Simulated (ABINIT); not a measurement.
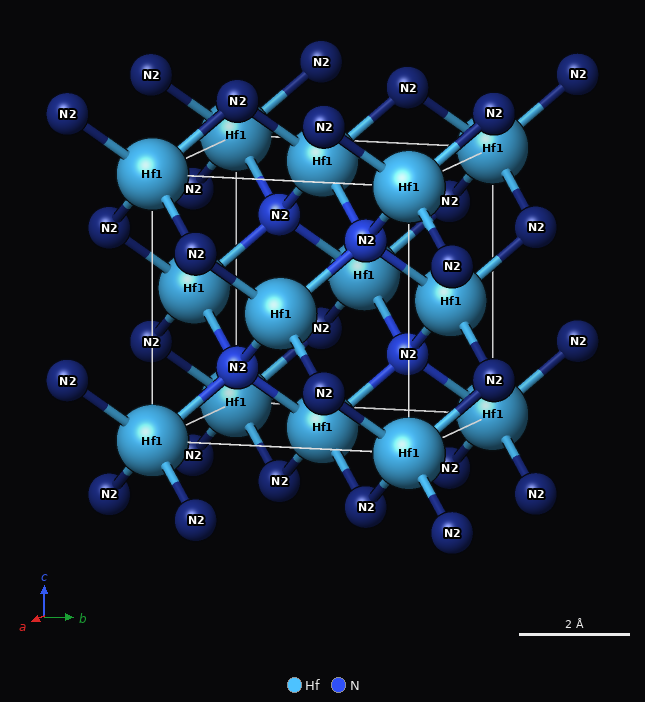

Fig. 1: The starting structure (ball-and-stick view of the cell 4 times as large as that of the calculation, set on its symmetry axes, seen slightly off an axis; neighbours outside the cell are drawn fainter; atoms are numbered from 1 in the order of the input).

# Geometry relaxation of HfN (part 1 of 2)

System: HfN (F-43m, 2 atoms in the cell).
Method: Kohn-Sham DFT of a periodic cell, PBE, JTH PAW PBE v2.0, no spin polarisation (ABINIT 10.8.3).

The structure derives from a Materials Project entry.

**Input file**
```
pp_dirpath "./"
pseudos "Hf.GGA_PBE-JTH.xml, N.GGA_PBE-JTH.xml"

acell 6.5604536516 6.5604536516 6.5604536516
rprim
     0.0000000000     0.7071067812     0.7071067812
     0.7071067812     0.0000000000     0.7071067812
     0.7071067812     0.7071067812     0.0000000000
ntypat 2
znucl 72 7
natom 2
typat 1 2
xcart
     0.0000000000     0.0000000000     0.0000000000
     1.2274110000     1.2274110000     1.2274110000 Angstrom
chkprim 0
chksymtnons 0
tolsym 1.0e-6

ecut 26.0
pawecutdg 48.0
pawxcdev 0

kptopt 1
ngkpt 9 9 9
nshiftk 1
shiftk 0.0 0.0 0.0

ixc 11

nband 13
occopt 3
tsmear 0.00183747

nstep 100
tolvrs 1.0e-9

iomode 3
prtwf 0
prtden 0
prteig 0
prtebands 0
enunit 2

ionmov 22
ntime 60
tolmxf 0.0005
optcell 2
dilatmx 1.08
ecutsm 0.5
```

Run on 1 thread of Arm Neoverse V1, 24 GiB of memory available, shared host.

Command:
```bash
abinit run.abi > log 2>&1
```

**What the program printed**
```
.Version 10.8.3 of ABINIT
 Symmetries : space group F-4 3 m (#216); Bravais cF (face-center cubic)
================================================================================
 Values of the parameters that define the memory need of the present run
     intxc =       0    ionmov =      22      iscf =      17    lmnmax =      18
     lnmax =       6     mgfft =      36  mpssoang =       3    mqgrid =    3001
     natom =       2  nloc_mem =       2    nspden =       1   nspinor =       1
    nsppol =       1      nsym =      24    n1xccc =       1    ntypat =       2
    occopt =       3   xclevel =       2
       mpw =        1609          nfft =       46656          nkpt =          35
 PAW method is used; the additional fine FFT grid is defined by:
   mgfftf=        48    nfftf =    110592
================================================================================
================================================================================

--------------------------------------------------------------------------------
------------- Echo of variables that govern the present computation ------------
--------------------------------------------------------------------------------
 -outvars: echo values of preprocessed input variables --------
            acell      6.5604536516E+00  6.5604536516E+00  6.5604536516E+00 Bohr
              amu      1.78490000E+02  1.40067400E+01
          chkprim           0
      chksymtnons           0
          dilatmx      1.08000000E+00
             ecut      2.60000000E+01 Hartree
           ecutsm      5.00000000E-01 Hartree
           enunit           2
           ionmov          22
              ixc          11
         kptrlatt        9    0    0      0    9    0      0    0    9
          kptrlen      5.90440829E+01
            natom           2
            nband          13
            ngfft          36      36      36
          ngfftdg          48      48      48
             nkpt          35
            nstep         100
             nsym          24
            ntime          60
           ntypat           2
           occopt           3
          optcell           2
        pawecutdg      4.80000000E+01 Hartree
         pawxcdev           0
           prtden           0
        prtebands           0
           prteig           0
            prtwf           0
            rprim      0.0000000000E+00  7.0710678120E-01  7.0710678120E-01
                       7.0710678120E-01  0.0000000000E+00  7.0710678120E-01
                       7.0710678120E-01  7.0710678120E-01  0.0000000000E+00
          spgroup         216
           tolmxf      5.00000000E-04
           tolsym      1.00000000E-06
           tolvrs      1.00000000E-09
           tsmear      1.83747000E-03 Hartree
            typat      1  2
           useylm           1
           xangst      0.0000000000E+00  0.0000000000E+00  0.0000000000E+00
                       1.2274109992E+00  1.2274109992E+00  1.2274109992E+00
            xcart      0.0000000000E+00  0.0000000000E+00  0.0000000000E+00
                       2.3194706324E+00  2.3194706324E+00  2.3194706324E+00
             xred      0.0000000000E+00  0.0000000000E+00  0.0000000000E+00
                       2.5000000000E-01  2.5000000000E-01  2.5000000000E-01
            znucl       72.00000    7.00000

================================================================================

 chkinp: Checking input parameters for consistency.

================================================================================
== DATASET  1 ==================================================================

--- !DatasetInfo
iteration_state: {dtset: 1, }
dimensions: {natom: 2, nkpt: 35, mband: 13, nsppol: 1, nspinor: 1, nspden: 1, mpw: 1609, }
cutoff_energies: {ecut:  26.0, pawecutdg:  48.0, }
electrons: {nelect:   1.70000000E+01, charge:   0.00000000E+00, occopt:   3.00000000E+00, tsmear:   1.83747000E-03, }
meta: {optdriver: 0, ionmov: 22, optcell: 2, iscf: 17, paral_kgb: 0, }
...

 Exchange-correlation functional for the present dataset will be:
  GGA: Perdew-Burke-Ernzerhof functional - ixc=11
  J.P.Perdew, K.Burke, M.Ernzerhof, PRL 77, 3865 (1996)

 Real(R)+Recip(G) space primitive vectors, cartesian coordinates (Bohr,Bohr^-1):
 R(1)=  0.0000000  4.6389413  4.6389413  G(1)= -0.1077832  0.1077832  0.1077832
 R(2)=  4.6389413  0.0000000  4.6389413  G(2)=  0.1077832 -0.1077832  0.1077832
 R(3)=  4.6389413  4.6389413  0.0000000  G(3)=  0.1077832  0.1077832 -0.1077832
 Unit cell volume ucvol=  1.9965795E+02 bohr^3
 Angles (23,13,12)=  6.00000000E+01  6.00000000E+01  6.00000000E+01 degrees

 Coarse grid specifications (used for wave-functions):

 getcut: wavevector=  0.0000  0.0000  0.0000  ngfft=  36  36  36
         ecut(hartree)=     30.326   => boxcut(ratio)=   2.21357

 getcut : COMMENT -
  Note that boxcut > 2.2 ; recall that boxcut=Gcut(box)/Gcut(sphere) = 2
  is sufficient for exact treatment of convolution.
  Such a large boxcut is a waste : you could raise ecut
  e.g. ecut=   37.148991 Hartrees makes boxcut=2

 Fine grid specifications (used for densities):

 getcut: wavevector=  0.0000  0.0000  0.0000  ngfft=  48  48  48
         ecut(hartree)=     55.987   => boxcut(ratio)=   2.17219

--- Pseudopotential description ------------------------------------------------
- pspini: atom type   1  psp file is ./Hf.GGA_PBE-JTH.xml
 Pseudopotential format is: paw10
 basis_size (lnmax)=  6 (lmn_size= 18), orbitals=   0   0   1   1   2   2
 Spheres core radius: rc_sph= 2.41119446
 Shapefunction is SIN type: shapef(r)=[sin(pi*r/rshp)/(pi*r/rshp)]**2
 Radius for shape functions =  2.41119446
 Compensation charge density is not taken into account in XC energy/potential

- pspini: atom type   2  psp file is ./N.GGA_PBE-JTH.xml
 Pseudopotential format is: paw10
 basis_size (lnmax)=  4 (lmn_size=  8), orbitals=   0   0   1   1
 Spheres core radius: rc_sph= 1.20497474
 Shapefunction is SIN type: shapef(r)=[sin(pi*r/rshp)/(pi*r/rshp)]**2
 Radius for shape functions =  1.00243812
 Compensation charge density is not taken into account in XC energy/potential

   1.63067352E+03                                ecore*ucvol(ha*bohr**3)
--------------------------------------------------------------------------------

================================================================================

=== [ionmov=22] Limited-memory Broyden-Fletcher-Goldfarb-Shanno method
================================================================================

--- Iteration: ( 1/60) Internal Cycle: (1/1)
--------------------------------------------------------------------------------

---SELF-CONSISTENT-FIELD CONVERGENCE--------------------------------------------

--- !BeginCycle
iteration_state: {dtset: 1, itime: 1, icycle: 1, }
solver: {iscf: 17, nstep: 100, nline: 4, wfoptalg: 10, }
tolerances: {tolvrs: 1.00E-09, }
...

     iter   Etot(hartree)      deltaE(h)  residm     nres2
 ETOT  1  -59.235280001126    -5.924E+01 2.040E+00 1.750E+01
 ETOT  2  -60.178602080925    -9.433E-01 4.572E-02 4.295E+00
 ETOT  3  -60.176381899753     2.220E-03 1.699E-02 6.685E+00
 ETOT  4  -60.171864309098     4.518E-03 5.163E-03 3.014E-01
 ETOT  5  -60.172338944189    -4.746E-04 2.790E-03 9.912E-02
 ETOT  6  -60.172198802340     1.401E-04 3.012E-03 8.214E-03
 ETOT  7  -60.172200041679    -1.239E-06 4.981E-03 5.184E-03
 ETOT  8  -60.172196592111     3.450E-06 1.424E-03 7.163E-05
 ETOT  9  -60.172196635880    -4.377E-08 2.431E-03 1.068E-04
 ETOT 10  -60.172196541022     9.486E-08 8.042E-04 1.525E-06
 ETOT 11  -60.172196542085    -1.063E-09 1.006E-03 8.362E-08
 ETOT 12  -60.172196542035     5.088E-11 4.033E-04 1.401E-08
 ETOT 13  -60.172196542030     4.725E-12 4.841E-04 4.662E-10

 At SCF step   13       nres2   =  4.66E-10 < tolvrs=  1.00E-09 =>converged.

 Cartesian components of stress tensor (hartree/bohr^3)
  sigma(1 1)= -1.24357422E-05  sigma(3 2)=  0.00000000E+00
  sigma(2 2)= -1.24357422E-05  sigma(3 1)=  0.00000000E+00
  sigma(3 3)= -1.24357422E-05  sigma(2 1)=  0.00000000E+00

--- !ResultsGS
iteration_state: {dtset: 1, itime: 1, icycle: 1, }
comment   : Summary of ground state results
lattice_vectors:
- [  0.0000000,   4.6389413,   4.6389413, ]
- [  4.6389413,   0.0000000,   4.6389413, ]
- [  4.6389413,   4.6389413,   0.0000000, ]
lattice_lengths: [   6.56045,    6.56045,    6.56045, ]
lattice_angles: [ 60.000,  60.000,  60.000, ] # degrees, (23, 13, 12)
lattice_volume:   1.9965795E+02
convergence: {deltae:  4.725E-12, res2:  4.662E-10, residm:  4.841E-04, diffor: null, }
etotal    :  -6.01721965E+01
entropy   :   0.00000000E+00
fermie    :   4.16674939E-02
cartesian_stress_tensor: # hartree/bohr^3
- [ -1.24357422E-05,   0.00000000E+00,   0.00000000E+00, ]
- [  0.00000000E+00,  -1.24357422E-05,   0.00000000E+00, ]
- [  0.00000000E+00,   0.00000000E+00,  -1.24357422E-05, ]
pressure_GPa:   3.6587E-01
xred      :
- [  0.0000E+00,   0.0000E+00,   0.0000E+00, Hf]
- [  2.5000E-01,   2.5000E-01,   2.5000E-01,  N]
cartesian_forces: # hartree/bohr
- [  5.80443914E-29,  -5.80443914E-29,   5.80443914E-29, ]
- [ -5.80443914E-29,   5.80443914E-29,  -5.80443914E-29, ]
force_length_stats: {min:   1.00535835E-28, max:   1.00535835E-28, mean:   1.00535835E-28, }
...

 Integrated electronic density in atomic spheres:
 ------------------------------------------------
 Atom  Sphere_radius  Integrated_density
    1        2.41119          9.60854845
    2        1.20497          2.59100761

---OUTPUT-----------------------------------------------------------------------

 Cartesian coordinates (xcart) [bohr]
  0.00000000000000E+00  0.00000000000000E+00  0.00000000000000E+00
  2.31947063239733E+00  2.31947063239733E+00  2.31947063239733E+00
 Reduced coordinates (xred)
  0.00000000000000E+00  0.00000000000000E+00  0.00000000000000E+00
  2.50000000000000E-01  2.50000000000000E-01  2.50000000000000E-01
 Cartesian forces (fcart) [Ha/bohr]; max,rms= 5.80444E-29 5.80444E-29 (free atoms)
  5.80443913698393E-29 -5.80443913698393E-29  5.80443913698393E-29
 -5.80443913698393E-29  5.80443913698393E-29 -5.80443913698393E-29
 Gradient of E wrt nuclear positions in reduced coordinates (gred)
 -1.14264366263991E-44 -5.38529044630877E-28  4.05778935371991E-44
 -4.05778935371991E-44  5.38529044630877E-28  1.14264366263991E-44
 Scale of Primitive Cell (acell) [bohr]
  6.56045365160000E+00  6.56045365160000E+00  6.56045365160000E+00
 Real space primitive translations (rprimd) [bohr]
  0.00000000000000E+00  4.63894126479466E+00  4.63894126479466E+00
  4.63894126479466E+00  0.00000000000000E+00  4.63894126479466E+00
  4.63894126479466E+00  4.63894126479466E+00  0.00000000000000E+00
 Unitary Cell Volume (ucvol) [Bohr^3]=  1.99657954331185E+02
 Angles (23,13,12)= [degrees]
  6.00000000000000E+01  6.00000000000000E+01  6.00000000000000E+01
 Lengths [Bohr]
  6.56045365172481E+00  6.56045365172481E+00  6.56045365172481E+00
 Stress tensor in cartesian coordinates (strten) [Ha/bohr^3]
 -1.24357421651122E-05  0.00000000000000E+00  0.00000000000000E+00
  0.00000000000000E+00 -1.24357421651261E-05  0.00000000000000E+00
  0.00000000000000E+00  0.00000000000000E+00 -1.24357421651261E-05
 Total energy (etotal) [Ha]= -6.01721965420299E+01

--- Iteration: ( 2/60) Internal Cycle: (1/1)
--------------------------------------------------------------------------------

---SELF-CONSISTENT-FIELD CONVERGENCE--------------------------------------------

--- !BeginCycle
iteration_state: {dtset: 1, itime: 2, icycle: 1, }
solver: {iscf: 17, nstep: 100, nline: 4, wfoptalg: 10, }
tolerances: {tolvrs: 1.00E-09, }
...

     iter   Etot(hartree)      deltaE(h)  residm     nres2
 ETOT  1  -60.172203776767    -6.017E+01 2.169E-04 3.535E-03
 ETOT  2  -60.172199729386     4.047E-06 9.185E-05 1.253E-03
 ETOT  3  -60.172198558145     1.171E-06 4.694E-05 1.406E-04
 ETOT  4  -60.172198490909     6.724E-08 4.092E-05 8.381E-06
 ETOT  5  -60.172198493092    -2.182E-09 5.053E-05 8.053E-07
 ETOT  6  -60.172198495299    -2.207E-09 4.525E-05 6.404E-08
 ETOT  7  -60.172198495564    -2.650E-10 5.447E-05 4.230E-09
 ETOT  8  -60.172198495588    -2.395E-11 4.851E-05 2.318E-10

 At SCF step    8       nres2   =  2.32E-10 < tolvrs=  1.00E-09 =>converged.

 Cartesian components of stress tensor (hartree/bohr^3)
  sigma(1 1)= -5.04638178E-06  sigma(3 2)=  0.00000000E+00
  sigma(2 2)= -5.04638178E-06  sigma(3 1)=  0.00000000E+00
  sigma(3 3)= -5.04638178E-06  sigma(2 1)=  0.00000000E+00
```

The PBE cell relaxation behind this (2 atoms in its input) needed 72 s on one thread of Arm Neoverse V1. The machine was shared with other jobs.
